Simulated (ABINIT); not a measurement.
**Quasiparticle gap of YOF (P4/nmm) in ABINIT**

Aim: the G0W0 gap of YOF (P4/nmm) on LDA, step by step.

Method: LDA and many-body steps on it, plane waves, in ABINIT 10.8.3.

### 1. Starting point

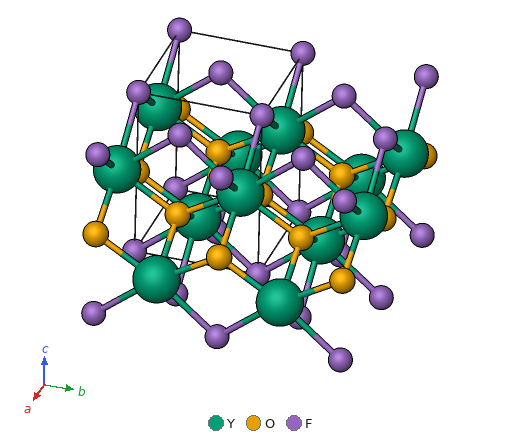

The starting structure, seen slightly off an axis (yttrium teal, oxygen orange, fluorine purple). 2×2×1 cells are drawn. Some periodic images of atoms are drawn too.

The cell and positions are those that the Materials Project relaxed with its own functionals (PBE, PBE+U or r2SCAN), kept fixed.

### 2. Ground state

This step: ABINIT 10.8.3; DFT, LDA, plane waves, norm-conserving pseudopotentials.

The ground-state density comes first.

run.abi reads:

```
acell 3*1.0 Angstrom
rprim 
  3.832268950000 0.000000000000 0.000000000000
  0.000000000000 3.832268950000 0.000000000000
  0.000000000000 0.000000000000 5.446658780000
ntypat 3
znucl 39 8 9
natom 6
typat 1 1 2 2 3 3
xred 
  0.500000000000 0.000000000000 0.711475520000
  0.000000000000 0.500000000000 0.288524480000
  0.000000000000 0.000000000000 0.500000000000
  0.500000000000 0.500000000000 0.500000000000
  0.500000000000 0.500000000000 0.000000000000
  0.000000000000 0.000000000000 0.000000000000
pp_dirpath "pseudos"
pseudos "Y.upf, O.upf, F.upf"
ecut 36
ngkpt 6 6 4
nshiftk 1
shiftk 0 0 0
kptopt 1
chksymbreak 0
nband 31
occopt 1
tolvrs 1e-10
nstep 60
prtwf 0
optforces 0
optstress 0
indata_prefix "in"
outdata_prefix "out"
tmpdata_prefix "tmp"
```

The run is started by

```console
$ OMP_NUM_THREADS=1 mpirun -n 4 abinit run.abi > log
```

Numbers of over 12 decimals in the logs are rounded to 6 here.

Log:

```text
.Version 10.8.3 of ABINIT. v10.8.2 released Aug 2026.

 Symmetries : space group P4/n m m (#129); Bravais tP (primitive tetrag.)
================================================================================
 Values of the parameters that define the memory need of the present run
     intxc =       0    ionmov =       0      iscf =       7    lmnmax =       6
     lnmax =       6     mgfft =      60  mpssoang =       3    mqgrid =    3001
     natom =       6  nloc_mem =       1    nspden =       1   nspinor =       1
    nsppol =       1      nsym =      16    n1xccc =    2501    ntypat =       3
    occopt =       1   xclevel =       1
-    mband =          31        mffmem =           1         mkmem =           8
       mpw =        5592          nfft =       96000          nkpt =          30
================================================================================
  Rough estimation (10% accuracy) of disk space for files :
================================================================================

--------------------------------------------------------------------------------
------------- Echo of variables that govern the present computation ------------
--------------------------------------------------------------------------------
 -outvars: echo values of preprocessed input variables --------
            acell      1.8897261259E+00  1.8897261259E+00  1.8897261259E+00 Bohr

      chksymbreak           0
             ecut      3.60000000E+01 Hartree
-          fftalg         312

              ixc       -1012
              kpt      0.00000000E+00  0.00000000E+00  0.00000000E+00
                       1.66666667E-01  0.00000000E+00  0.00000000E+00
                       3.33333333E-01  0.00000000E+00  0.00000000E+00
                       5.00000000E-01  0.00000000E+00  0.00000000E+00
                       1.66666667E-01  1.66666667E-01  0.00000000E+00
                       3.33333333E-01  1.66666667E-01  0.00000000E+00
                       5.00000000E-01  1.66666667E-01  0.00000000E+00
                       3.33333333E-01  3.33333333E-01  0.00000000E+00
                       5.00000000E-01  3.33333333E-01  0.00000000E+00
   [... 19 further rows ...]
                       5.00000000E-01  3.33333333E-01  5.00000000E-01
                       5.00000000E-01  5.00000000E-01  5.00000000E-01
         kptrlatt        6    0    0      0    6    0      0    0    4
          kptrlen      4.11707736E+01
P           mkmem           8
            natom           6
            nband          31
            ngfft          40      40      60
             nkpt          30
            nstep          60
             nsym          16
           ntypat           3
              occ      2.000000  2.000000  2.000000  2.000000  2.000000  2.000000
                       2.000000  2.000000  2.000000  2.000000  2.000000  2.000000
                       2.000000  2.000000  2.000000  2.000000  2.000000  2.000000
                       2.000000  2.000000  2.000000  2.000000  2.000000  2.000000
                       0.000000  0.000000  0.000000  0.000000  0.000000  0.000000
                       0.000000
        optforces           0
        optstress           0
            prtwf           0
            rprim      3.8322689500E+00  0.0000000000E+00  0.0000000000E+00
[...]
spgroup         129

           tolvrs      1.00000000E-10

             xred      5.0000000000E-01  0.0000000000E+00  7.1147552000E-01
[...]
znucl       39.00000    8.00000    9.00000

================================================================================

 chkinp: Checking input parameters for consistency.

================================================================================
== DATASET  1 ==================================================================
-   mpi_nproc: 4, omp_nthreads: 1 (-1 if OMP is not activated)

--- !DatasetInfo
iteration_state: {dtset: 1, }
dimensions: {natom: 6, nkpt: 30, mband: 31, nsppol: 1, nspinor: 1, nspden: 1, mpw: 5592, }
cutoff_energies: {ecut:  36.0, pawecutdg:  -1.0, }
electrons: {nelect:   4.80000000E+01, charge:   0.00000000E+00, occopt:   1.00000000E+00, tsmear:   1.00000000E-02, }

 Real(R)+Recip(G) space primitive vectors, cartesian coordinates (Bohr,Bohr^-1):
 R(1)=  7.2419388  0.0000000  0.0000000  G(1)=  0.1380846  0.0000000  0.0000000
 R(2)=  0.0000000  7.2419388  0.0000000  G(2)=  0.0000000  0.1380846  0.0000000
 R(3)=  0.0000000  0.0000000 10.2926934  G(3)=  0.0000000  0.0000000  0.0971563
 Unit cell volume ucvol=  5.3980727E+02 bohr^3
 Angles (23,13,12)=  9.00000000E+01  9.00000000E+01  9.00000000E+01 degrees

 getcut: wavevector=  0.0000  0.0000  0.0000  ngfft=  40  40  60
         ecut(hartree)=     36.000   => boxcut(ratio)=   2.04498

--- Pseudopotential description ------------------------------------------------
- Y Generated using ONCVPSP code by D. R. Hamann
- 39.00000  11.00000  180309                  znucl, zion, pspdat
12 -1012 2 -1 1724                            pspcod,pspxc,lmax,lloc,mmax
     nproj     2     2     2
  pspatm : epsatm=   18.49213021
         --- l  ekb(1:nproj) -->
[...]
pspatm: atomic psp has been read  and splines computed

- O Generated using ONCVPSP code by D. R. Hamann
-  8.00000   6.00000  201201                  znucl, zion, pspdat
12 -1012 2 -1 926                             pspcod,pspxc,lmax,lloc,mmax
     nproj     2     2     1
  pspatm : epsatm=    6.27558587
         --- l  ekb(1:nproj) -->
[...]
2   -1.033686
 pspatm: atomic psp has been read  and splines computed

- F Generated using ONCVPSP code by D. R. Hamann
-  9.00000   7.00000  201202                  znucl, zion, pspdat
12 -1012 2 -1 824                             pspcod,pspxc,lmax,lloc,mmax
     nproj     2     2     1
  pspatm : epsatm=    4.94580260
         --- l  ekb(1:nproj) -->
[...]
2   -2.364936
 pspatm: atomic psp has been read  and splines computed

   2.85249779E+03                                ecore*ucvol(ha*bohr**3)
--------------------------------------------------------------------------------

_setup2: Arith. and geom. avg. npw (full set) are    5568.799    5568.787

================================================================================

--- !BeginCycle
iteration_state: {dtset: 1, }
solver: {iscf: 7, nstep: 60, nline: 4, wfoptalg: 0, }
tolerances: {tolvrs: 1.00E-10, }

     iter   Etot(hartree)      deltaE(h)  residm     vres2
 ETOT  1  -163.90696268486    -1.639E+02 1.603E-01 1.900E+03
 ETOT  2  -163.68400475631     2.230E-01 3.000E-02 2.086E+03
 ETOT  3  -164.40417480477    -7.202E-01 7.559E-03 1.781E+02
 ETOT  4  -164.42903464915    -2.486E-02 3.657E-03 1.783E+01
 ETOT  5  -164.43081782392    -1.783E-03 1.183E-03 4.558E+00
 ETOT  6  -164.43203386183    -1.216E-03 8.724E-04 2.900E-01
 ETOT  7  -164.43205147268    -1.761E-05 4.830E-04 1.043E-03
 ETOT  8  -164.43205185232    -3.796E-07 3.274E-04 3.703E-04
 ETOT  9  -164.43205195473    -1.024E-07 3.405E-04 2.485E-06
 ETOT 10  -164.43205195542    -6.908E-10 2.232E-04 5.009E-07
 ETOT 11  -164.43205195547    -4.897E-11 2.088E-04 1.416E-08
 ETOT 12  -164.43205195547    -1.648E-12 1.351E-04 2.984E-10
 ETOT 13  -164.43205195547    -4.917E-12 1.181E-04 2.321E-11

 At SCF step   13       vres2   =  2.32E-11 < tolvrs=  1.00E-10 =>converged.

--- !ResultsGS
iteration_state: {dtset: 1, }
comment   : Summary of ground state results
lattice_vectors:
- [  7.2419388,   0.0000000,   0.0000000, ]
- [  0.0000000,   7.2419388,   0.0000000, ]
- [  0.0000000,   0.0000000,  10.2926934, ]
lattice_lengths: [   7.24194,    7.24194,   10.29269, ]
lattice_angles: [ 90.000,  90.000,  90.000, ] # degrees, (23, 13, 12)
lattice_volume:   5.3980727E+02
convergence: {deltae: -4.917E-12, res2:  2.321E-11, residm:  1.181E-04, diffor:  0.000E+00, }
etotal    :  -1.64432052E+02
entropy   :   0.00000000E+00
fermie    :   1.85536880E-01
cartesian_stress_tensor: null
pressure_GPa: null
xred      :
- [  5.0000E-01,   0.0000E+00,   7.1148E-01,  Y]
- [  0.0000E+00,   5.0000E-01,   2.8852E-01,  Y]
- [  0.0000E+00,   0.0000E+00,   5.0000E-01,  O]
- [  5.0000E-01,   5.0000E-01,   5.0000E-01,  O]
- [  5.0000E-01,   5.0000E-01,   0.0000E+00,  F]
- [  0.0000E+00,   0.0000E+00,   0.0000E+00,  F]
cartesian_forces: null
force_length_stats: {min: null, max: null, mean: null, }

 Integrated electronic density in atomic spheres:
 ------------------------------------------------
 Atom  Sphere_radius  Integrated_density
[...]
================================================================================

 ----iterations are completed or convergence reached----

 Mean square residual over all n,k,spin=   34.452E-08; max=  11.809E-05
 reduced coordinates (array xred) for    6 atoms
[...]
0.000000000000      0.500000000000      0.288524480000
       0.000000000000      0.000000000000      0.500000000000
       0.500000000000      0.500000000000      0.500000000000
       0.500000000000      0.500000000000      0.000000000000
       0.000000000000      0.000000000000      0.000000000000
 rms dE/dt=  0.0000E+00; max dE/dt=  0.0000E+00; dE/dt below (all hartree)
    1       0.000000000000      0.000000000000      0.000000000000
    2       0.000000000000      0.000000000000      0.000000000000
    3       0.000000000000      0.000000000000      0.000000000000
    4       0.000000000000      0.000000000000      0.000000000000
    5       0.000000000000      0.000000000000      0.000000000000
    6       0.000000000000      0.000000000000      0.000000000000

 cartesian coordinates (angstrom) at end:
    1      1.916134     0.000000     3.875164
    2      0.000000     1.916134     1.571494
    3      0.000000     0.000000     2.723329
    4      1.916134     1.916134     2.723329
    5      1.916134     1.916134     0.000000
    6      0.000000     0.000000     0.000000
 length scales=  1.889726125908  1.889726125908  1.889726125908 bohr
              =  1.000000000000  1.000000000000  1.000000000000 angstroms
 prteigrs : about to open file out_EIG
 Fermi (or HOMO) energy (hartree) =   0.18554   Average Vxc (hartree)=  -0.41194
 Eigenvalues (hartree) for nkpt=  30  k points:
 kpt#   1, nband= 31, wtk=  0.00694, kpt=  0.0000  0.0000  0.0000 (reduced coord)
  -1.27308   -1.26988   -0.64094   -0.60299   -0.55012   -0.54310   -0.54310   -0.53561
  -0.53384   -0.53384   -0.36601   -0.35683    0.00037    0.00949    0.00949    0.02035
   0.07736    0.07736    0.09804    0.09804    0.12979    0.15030    0.17755    0.17755
   0.36398    0.39001    0.39395    0.41035    0.45893    0.46202    0.51569
 prteigrs : prtvol=0 or 1, do not print more k-points.

--- !EnergyTerms
iteration_state     : {dtset: 1, }
comment             : Components of total free energy in Hartree
kinetic             :  7.76012356807550E+01
hartree             :  3.40068359974321E+01
xc                  : -3.50959993962291E+01
Ewald energy        : -1.23087931473222E+02
psp_core            :  5.28428929462011E+00
local_psp           : -1.20825847459044E+02
non_local_psp       : -2.31463459978582E+00
total_energy        : -1.64432051955474E+02
total_energy_eV     : -4.47442407697961E+03
band_energy         : -1.34316666132296E+01

== END DATASET(S) ==============================================================
================================================================================

 -outvars: echo values of variables after computation  --------
           etotal     -1.6443205196E+02
            nband          31
             nkpt          30
          spgroup         129
 [... the other variables as echoed above ...]

 Calculation completed.
```

Run time: 55 s. Hardware: 4 MPI ranks of Arm Neoverse V2, shared host; peak memory 0.39 GiB.

Numbers from this step:

- total energy: -4474.4241 eV
- gap: 4.856 eV
- k of the valence top: 0.1667, 0.1667, 0.5
- k of the conduction bottom: 0, 0, 0
- least direct gap: 5.073 eV

The gap is indirect, with the least direct gap 0.22 eV higher.

[end of part 1 of 3]

[Paths, hosts, dates, memory and timing lines, banners, echoed tables and standing remarks are left out of the program output.]

[Logs are printed without paths, hosts, clocks, repeated set-up lines and the standing remarks that a program may print on its own settings, such as how far it seeks lower states.]

[Runs of the session that timed out or met a known fault of the program may be left out.]

[Hosts, paths, dates, database ids (printed as entryN), source tags and the programs' standing remarks are cut or masked in the printed files.]

[G0W0 gaps are taken among the corrected bands and points alone; a level outside them can change the order at an edge.]

[Where the unnamed code stands beside ABINIT at settings called matched, ABINIT's density can come from a denser mesh and the files from another edition; pairs whose starting gaps differed by over 0.03 eV were left out, so agreement reads better than it is.]
